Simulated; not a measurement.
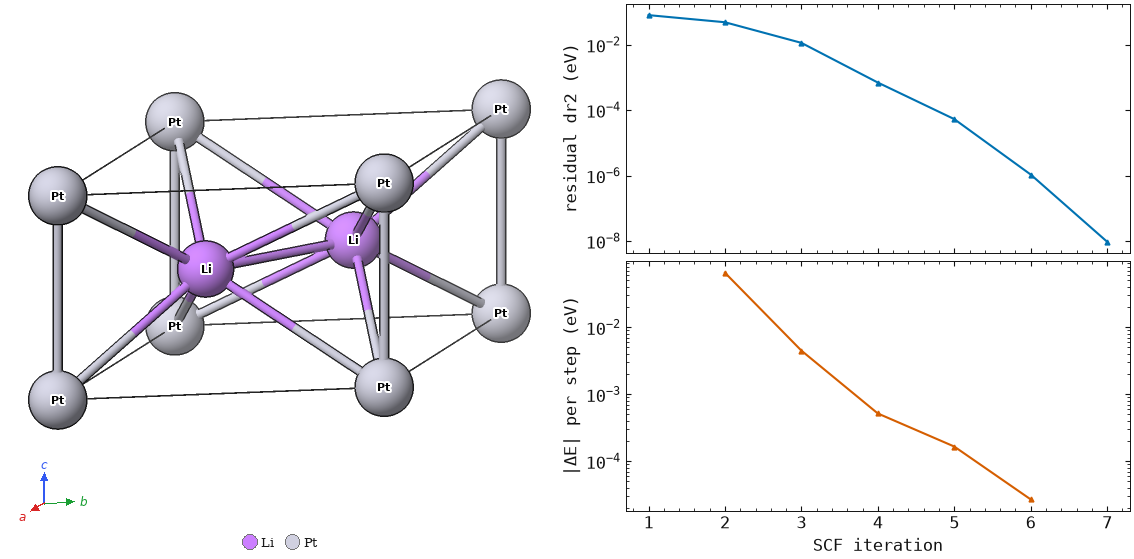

Beside the plot: the structure in its conventional cell.

The plot shows the SCF iterations of a calculation: density residual dr2, step-to-step change of the Harris–Foulkes energy. Energy differences below 3 × 10⁻⁶ eV aren't drawn. The starting density is a sum of atomic densities corrected by a trained network.

Li2Pt (3 atoms in the cell), run with an electronic-structure code.

```
crystal:
  lattice:
    - [4.185999305292, 2.886741406272e-11, 0.0]
    - [-2.092999652671, 3.625181738592, 0.0]
    - [0.0, 0.0, 2.6610002026]
  atoms:
    - { symbol: Li, position: [0.3333333333333, 0.6666666666667, 0.5] }
    - { symbol: Li, position: [0.6666666666667, 0.3333333333333, 0.5] }
    - { symbol: Pt, position: [0.0, 0.0, 0.0] }
basis:
  ecutwfc: 500
  ecutrho_ratio: 4
kpoints:
  mp_grid: { grid: [10, 10, 12] }
hamiltonian:
  xc: r2scan
scf:
  occupations: { method: fixed }
  max_iter: 60
output:
  forces: true
  stress: true
```

Launched with:
```bash
dft run input.yaml --threads 4 --pin off --max-ram 9216MiB --backend cpu --events-out ev --progress --plain --runs-dir out
```

Q: How did this run end?

A: The run converged; it took 7 iterations. The residual falls at every step.

Q: Is anything amiss with this input?

A: The input holds an odd setting (fixed occupations whatever the gap). The SCF closed, but its energy differs from that of a run with usual settings by more than 1 meV per atom.

Of two timed runs behind this (inputs of 3 atoms), the shorter took 3 s of wall time and the longer 7.8 s, on 4 threads of Arm Neoverse V1. Among them: r2SCAN single point, 7.8 s. The hosts were shared, so the times are rough. The program was a development build.
